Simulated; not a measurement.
# MgTe: convergence and level of theory in optics

Aim: to see which settings the spectrum of MgTe depends on, and what each costs.

Method: DFT, PBE, plane-wave PAW, default files, scalar-relativistic, independent-particle optical response without local fields.

## 1. The structure

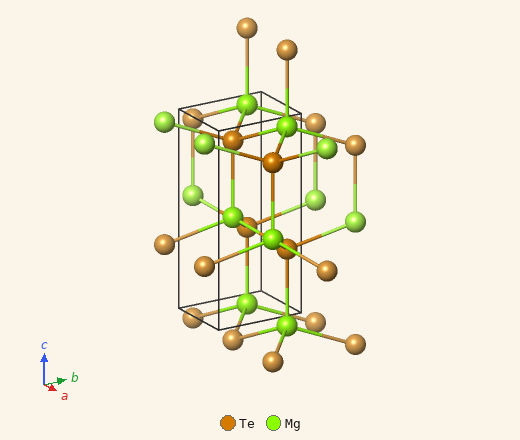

The cell as given, slightly off an axis (tellurium orange, magnesium green). 2×1×1 cells are drawn. Some periodic images of atoms are drawn too.

Coordinates:

```cif
data_structure
_symmetry_space_group_name_H-M 'P6_3mc'
_symmetry_Int_Tables_number 186
_cell_length_a 4.5200
_cell_length_b 4.5200
_cell_length_c 7.3300
_cell_angle_alpha 90.000
_cell_angle_beta 90.000
_cell_angle_gamma 120.000
_cell_volume 129.69
loop_
_atom_site_label
_atom_site_type_symbol
_atom_site_symmetry_multiplicity
_atom_site_Wyckoff_symbol
_atom_site_fract_x
_atom_site_fract_y
_atom_site_fract_z
_atom_site_occupancy
Te1 Te 2 b 0.66667 0.33333 0.88500 1
Mg1 Mg 2 b 0.66667 0.33333 0.50000 1
```

## 2. Spectrum

With the density converged, the vertical transitions are summed over the zone.

Input file input.yaml:

```yaml
crystal:
  lattice:
    - [4.52, 0.0, 0.0]
    - [-2.26, 3.9144348251, 0.0]
    - [0.0, 0.0, 7.33]
  atoms:
    - { symbol: Te, position: [0.6666666667, 0.3333333333, 0.885] }
    - { symbol: Te, position: [0.3333333333, 0.6666666667, 0.385] }
    - { symbol: Mg, position: [0.6666666667, 0.3333333333, 0.5] }
    - { symbol: Mg, position: [0.3333333333, 0.6666666667, 0.0] }
kpoints:
  mp_grid: { grid: [6, 6, 3] }
scf:
  occupations: { method: fixed }
hamiltonian:
  xc: pbe
  pseudopotentials: { kind: paw }
output:
  optics:
    e_range: [0, 22]
    de: 0.05
    sigma: 0.1
    nscf_kmesh: { grid: [9, 9, 5] }
    bands: { spectra_wanted_up_to: 22 }
```

On the command line:

```bash
dft run input.yaml --threads 4 --pin off --max-ram 8192MiB --backend cpu --events-out ev --progress --plain --runs-dir out
```

Numbers of over 12 decimals in the logs are rounded to 6 here.

Log:

```text
[...]
Crystal: 4 atoms, lattice volume = 129.691 Å³
Basis set: ecut = 420 eV, 2539 PW (Γ)
Bands: 32, of which v1, the nominal top of the filled ones, is band 26 counted from 1 (25 counted from 0)
[...]
Space group: P63mc (ITA 186), of the structure as read, at distance tolerance 5.1e-5 Å
k-points: 14 of 108 (time reversal used)
[...]
preconditioner: auto → Resta (q_TF=auto, 2.343 Å⁻¹)  ε∞=3.2  [insulator: Δε(μ)=2.552 eV  Ē_g=8.717 eV  n_scr=22 (ndim 8)  ℏωp=13.0 eV  f_vac=0.097  ε∞_Penn≈3.2]
[...]
SCF 1 converged in 10 iterations: F = -17810.976778 eV  dr2 = 1.52e-12
[...]
SCF converged after 10 iterations
Free energy (F): -17810.976778 eV
[...]
Fermi energy:    4.819026 eV
[...]
(head of the table of spectra)
# eps_inf(xx yy zz) = 6.028134 6.028134 6.169042
# eps_inf_bands = all
# eps_inf_summed_bands(xx yy zz) = 5.996388 5.996388 6.137043
# eps_inf_completed(xx yy zz) = 6.028134 6.028134 6.169042
# k_sum = mesh_cells
# eps2_relative_error = 0.0007
# eps_inf_relative_error = 0.0038
# f_sum_n_eff(xx yy zz) = 31.545599 31.545599 31.451996 of n_electrons = 52.000000
# f_sum_n_eff_momentum_only(xx yy zz) = 16.686996 16.686996 16.689637
# n_bands = 93
# n_bands_set_by = photon_energy
# valid_up_to_ev = 31.351546
# evaluated_top_ev = 108.400000
# all_electron_strengths = true
# band_completion = completed
# lanczos_steps = 5
# wanted_up_to_ev = 22.000000
# change_inside_cells = 0.0002 (estimated)
```

Wall time 92 s (4 threads of AMD EPYC 7R43, shared host); peak memory 1.6 GiB.

This step gave:

- electronic dielectric constant ε∞, mean over x, y and z (by symmetry where fewer were run): 6.075
- absorption onset, first axis (α over 10⁴ cm⁻¹, or the direct gap if that lies higher): 2.743 eV
- main peak of Im epsilon, first axis: 4.566 eV
- centre of weight of the strongest loss peak in the window: 14.13 eV
- photocurrent from vertical transitions in a film 500 nm thick on a perfect mirror (two passes), AM1.5G, no front reflection, all carriers collected: 3.777 mA/cm²
- least direct gap on the mesh: 2.561 eV
- bands summed: 93
- spectra valid up to: 31.35 eV
- program's estimate of the k-sum error in Im epsilon: 0.07 %
- electrons in the f-sum: 31.55

The Im ε has structure finer than the step of the table below, so its rows give means over 1 eV, whole bins alone (the curve runs from 0 to 22 eV). Peaks (eV: height): E ∥ x or y 4.5: 21.4; E ∥ z 4.5: 19.0, 5.2: 13.2.

Table of Im ε by photon energy; means over each step:

| photon energy (eV) | E ∥ x or y | E ∥ z |
| --- | --- | --- |
| 1 | 0 | 0 |
| 2 | 0 | 0.00202 |
| 3 | 0.586 | 0.858 |
| 4 | 7.67 | 10.2 |
| 5 | 13.2 | 11.7 |
| 6 | 8.73 | 8.15 |
| 7 | 5.30 | 5.00 |
| 8 | 2.73 | 2.70 |
| 9 | 1.45 | 1.35 |
| 10 | 0.869 | 0.906 |
| 11 | 0.531 | 0.623 |
| 12 | 0.428 | 0.458 |
| 13 | 0.458 | 0.371 |
| 14 | 0.343 | 0.328 |
| 15 | 0.341 | 0.338 |
| 16 | 0.257 | 0.252 |
| 17 | 0.196 | 0.216 |
| 18 | 0.157 | 0.169 |
| 19 | 0.130 | 0.132 |
| 20 | 0.106 | 0.0937 |
| 21 | 0.0824 | 0.0687 |

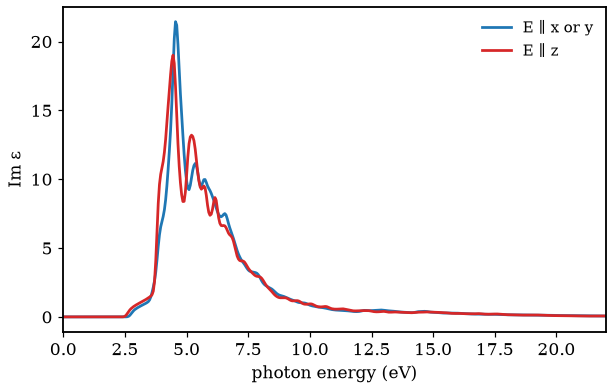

Im ε against photon energy.

## 3. Sum at the mesh points, 8×8×5

Without k·p interpolation the sum runs over the mesh points alone, as most programs do it; it is cheaper and noisier.

input.yaml, as its differences from that of step 2:

```diff
@@ -22,3 +22,4 @@
     sigma: 0.1
-    nscf_kmesh: { grid: [9, 9, 5] }
+    nscf_kmesh: { grid: [8, 8, 5] }
+    kdotp_interpolation: "off"
     bands: { spectra_wanted_up_to: 22 }
```

Log:

```text
[...]
Crystal: 4 atoms, lattice volume = 129.691 Å³
Basis set: ecut = 420 eV, 2539 PW (Γ)
Bands: 32, of which v1, the nominal top of the filled ones, is band 26 counted from 1 (25 counted from 0)
[...]
k-points: 14 of 108 (time reversal used)
[...]
SCF 1 converged in 10 iterations: F = -17810.976778 eV  dr2 = 1.52e-12
[...]
SCF converged after 10 iterations
Free energy (F): -17810.976778 eV
[...]
Fermi energy:    4.819026 eV
[...]
(head of the table of spectra)
# eps_inf(xx yy zz) = 6.048349 6.048349 6.177133
# eps_inf_bands = all
# eps_inf_summed_bands(xx yy zz) = 6.016552 6.016552 6.145122
# eps_inf_completed(xx yy zz) = 6.048349 6.048349 6.177133
# k_sum = mesh_points (output.optics.kdotp_interpolation: off)
# eps_inf_relative_error = 0.0072
# f_sum_n_eff(xx yy zz) = 31.548788 31.548788 31.468699 of n_electrons = 52.000000
# f_sum_n_eff_momentum_only(xx yy zz) = 16.695384 16.695384 16.693579
# n_bands = 93
# n_bands_set_by = photon_energy
# valid_up_to_ev = 31.541279
# evaluated_top_ev = 108.100000
# all_electron_strengths = true
# band_completion = completed
# lanczos_steps = 6
# wanted_up_to_ev = 22.000000
```

Wall time 19 s (4 threads); peak memory 0.72 GiB.

This step gave:

- electronic dielectric constant ε∞, mean over x, y and z (by symmetry where fewer were run): 6.091
- centre of weight of the strongest loss peak in the window: 14.22 eV
- spectra valid up to: 31.54 eV

The sum runs over mesh points 0.20 Å⁻¹ apart with no interpolation, so peaks are partly noise of the mesh and static values carry its error.

The Im ε, E ∥ x or y has structure finer than the step of the table below, so its rows give means over 2 eV, whole bins alone (the curve runs from 0 to 22 eV). Peaks (eV: height): base run 4.5: 21.4; sum at the mesh points, 8×8×5 4.5: 27.3, 5.4: 17.7.

The runs together, line E ∥ x or y. Im ε, E ∥ x or y against photon energy; means over each step:

| photon energy (eV) | base run | sum at the mesh points, 8×8×5 |
| --- | --- | --- |
| 2 | 0.0664 | 0.0875 |
| 4 | 8.11 | 7.64 |
| 6 | 8.55 | 8.95 |
| 8 | 2.81 | 2.87 |
| 10 | 0.896 | 0.903 |
| 12 | 0.453 | 0.467 |
| 14 | 0.375 | 0.384 |
| 16 | 0.256 | 0.240 |
| 18 | 0.159 | 0.159 |
| 20 | 0.107 | 0.108 |

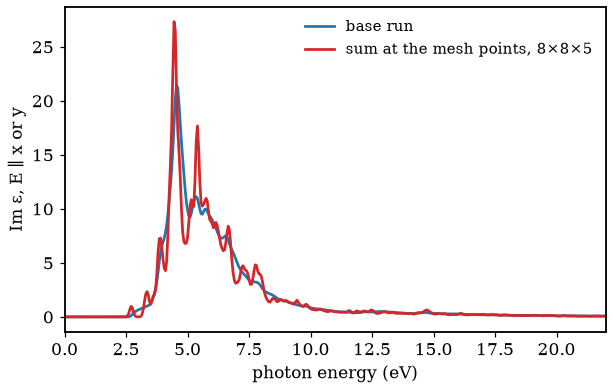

Im ε, E ∥ x or y, plotted against photon energy.

ε∞ goes from 6.08 to 6.09, the least direct gap stays at 2.56 eV and the centre of weight of the strongest loss peak goes from 14.1 to 14.2 eV, in 20 % of the base run's time.

## 4. Norm-conserving files

The geometry of step 2 again, with the potentials and the cutoff changed.

Another family of potentials for the same physics.

This step: DFT, PBE, plane waves, norm-conserving files, scalar-relativistic, independent-particle optical response without local fields.

input.yaml, as its differences from that of step 3:

```diff
@@ -16,3 +16,3 @@
   xc: pbe
-  pseudopotentials: { kind: paw }
+  pseudopotentials: { kind: nc }
 output:
@@ -22,4 +22,3 @@
     sigma: 0.1
-    nscf_kmesh: { grid: [8, 8, 5] }
-    kdotp_interpolation: "off"
+    nscf_kmesh: { grid: [9, 9, 5] }
     bands: { spectra_wanted_up_to: 22 }
```

The cutoff isn't typed and follows the default for these files.

Log:

```text
[...]
Crystal: 4 atoms, lattice volume = 129.691 Å³
Basis set: ecut = 1142.878222 eV, 11429 PW (Γ)
Bands: 32, of which v1, the nominal top of the filled ones, is band 26 counted from 1 (25 counted from 0)
[...]
k-points: 14 of 108 (time reversal used)
[...]
SCF 1 converged in 8 iterations: F = -9162.949072 eV  dr2 = 9.76e-9
[...]
SCF converged after 8 iterations
Free energy (F): -9162.949072 eV
[...]
Fermi energy:    4.844292 eV
[...]
(head of the table of spectra)
# eps_inf(xx yy zz) = 6.048193 6.048193 6.188723
# eps_inf_bands = all
# eps_inf_summed_bands(xx yy zz) = 6.013219 6.013219 6.153422
# eps_inf_completed(xx yy zz) = 6.048193 6.048193 6.188723
# k_sum = mesh_cells
# eps2_relative_error = 0.0010
# eps_inf_relative_error = 0.0038
# f_sum_n_eff(xx yy zz) = 32.123087 32.123087 32.004226 of n_electrons = 52.000000
# f_sum_n_eff_momentum_only(xx yy zz) = 37.757308 37.757308 37.606615
# n_bands = 95
# n_bands_set_by = photon_energy
# valid_up_to_ev = 31.986035
# evaluated_top_ev = 108.600000
# band_completion = completed
# lanczos_steps = 8
# wanted_up_to_ev = 22.000000
# change_inside_cells = 0.0003 (estimated)
```

Run time: 3.3 min. Hardware: 4 threads; peak memory 2.5 GiB; 12 min of CPU time.

This step gave:

| Property | Result |
| --- | --- |
| electronic dielectric constant ε∞, mean over x, y and z (by symmetry where fewer were run) | 6.095 |
| absorption onset, first axis (α over 10⁴ cm⁻¹, or the direct gap if that lies higher) | 2.735 eV |
| main peak of Im epsilon, first axis | 4.563 eV |
| centre of weight of the strongest loss peak in the window | 14.11 eV |
| photocurrent from vertical transitions in a film 500 nm thick on a perfect mirror (two passes), AM1.5G, no front reflection, all carriers collected | 3.846 mA/cm² |
| least direct gap on the mesh | 2.555 eV |
| bands summed | 95 |
| spectra valid up to | 31.99 eV |
| program's estimate of the k-sum error in Im epsilon | 0.1 % |
| electrons in the f-sum | 32.12 |

The Im ε, E ∥ x or y has structure finer than the step of the table below, so its rows give means over 1 eV, whole bins alone (the curve runs from 0 to 22 eV). Peaks (eV: height): base run 4.5: 21.4; norm-conserving files 4.5: 21.5.

The runs together, line E ∥ x or y. Im ε, E ∥ x or y against photon energy; means over each step:

| photon energy (eV) | base run | norm-conserving files |
| --- | --- | --- |
| 2 | 0 | 0 |
| 3 | 0.586 | 0.597 |
| 4 | 7.67 | 7.77 |
| 5 | 13.2 | 13.2 |
| 6 | 8.73 | 8.73 |
| 7 | 5.30 | 5.29 |
| 8 | 2.73 | 2.73 |
| 9 | 1.45 | 1.45 |
| 10 | 0.869 | 0.869 |
| 11 | 0.531 | 0.532 |
| 12 | 0.428 | 0.429 |
| 13 | 0.458 | 0.459 |
| 14 | 0.343 | 0.344 |
| 15 | 0.341 | 0.341 |
| 16 | 0.257 | 0.257 |
| 17 | 0.196 | 0.197 |
| 18 | 0.157 | 0.158 |
| 19 | 0.130 | 0.130 |
| 20 | 0.106 | 0.107 |
| 21 | 0.0824 | 0.0829 |

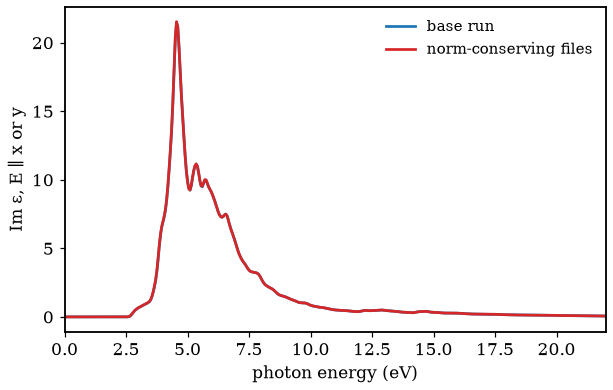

Im ε, E ∥ x or y, plotted against photon energy.

ε∞ goes from 6.08 to 6.10, the least direct gap goes from 2.56 to 2.55 eV, the onset stays at 2.74 eV and the main peak hardly moves (4.566 to 4.563 eV), at 2.1 times the base run's time.

## 5. Runs side by side

Times are for 4 threads of AMD EPYC 7R43, shared host. Results by setting:

| no. | run | electronic dielectric constant ε∞, mean over x, y and z (by symmetry where fewer were run) | centre of weight of the strongest loss peak in the window (eV) | least direct gap on the mesh (eV) | time | memory (GiB) |
| --- | --- | --- | --- | --- | --- | --- |
| 1 | spectrum | 6.075 | 14.13 | 2.561 | 92 s | 1.6 |
| 2 | sum at the mesh points, 8×8×5 (k not converged) | 6.091 | 14.22 | 2.561 | 19 s | 0.72 |
| 3 | norm-conserving files | 6.095 | 14.11 | 2.555 | 3.3 min | 2.5 |

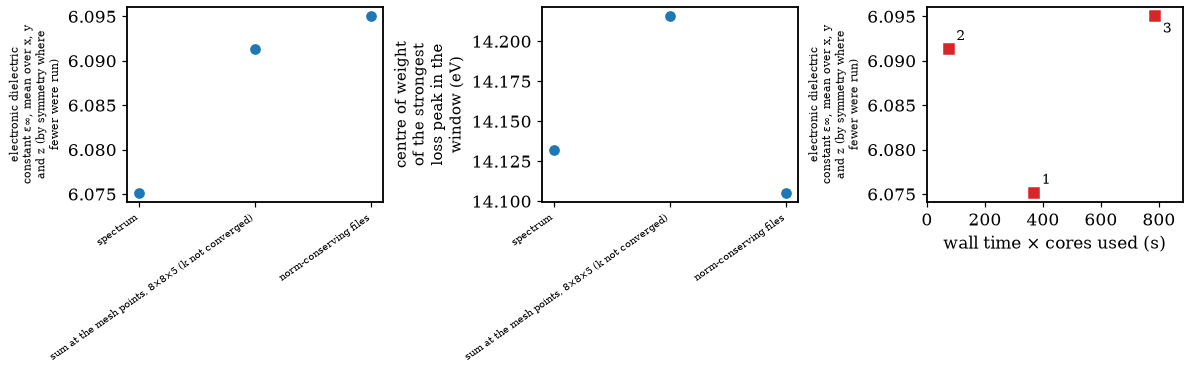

The series as plots; the last panel sets the first result against cost, with the runs numbered as in the table.

## 6. What came out

| Item | Value |
| --- | --- |
| electronic dielectric constant ε∞, mean over x, y and z (by symmetry where fewer were run) (independent particles) | 6.08 |
| absorption onset, first axis (α over 10⁴ cm⁻¹, or the direct gap if that lies higher) | 2.74 eV |
| main peak of Im epsilon, first axis | 4.57 eV |
| centre of weight of the strongest loss peak in the window, first axis | 14.1 eV |
| photocurrent from vertical transitions in a film 500 nm thick on a perfect mirror (two passes), AM1.5G, no front reflection, all carriers collected | 3.78 mA/cm² |

ε∞ changes by under 1 % in “norm-conserving files” and “sum at the mesh points, 8×8×5”. The absorption coefficient passes 10⁴ cm⁻¹ at 2.74 eV, inside the visible range. Excitons and phonon-assisted transitions are missing, and so are local fields; PBE gaps are as a rule too small, which pulls the onset down and ε∞ up. In the base run ε includes the program's bounded estimate of what the bands above those summed add. Spin-orbit coupling is left out although heavy atoms are present.

[Logs are printed without paths, hosts, clocks, repeated set-up lines and the standing remarks that a program may print on its own settings, such as how far it seeks lower states.]

[Hosts, paths, dates, database ids (printed as entryN), source tags and the programs' standing remarks are cut or masked in the printed files.]
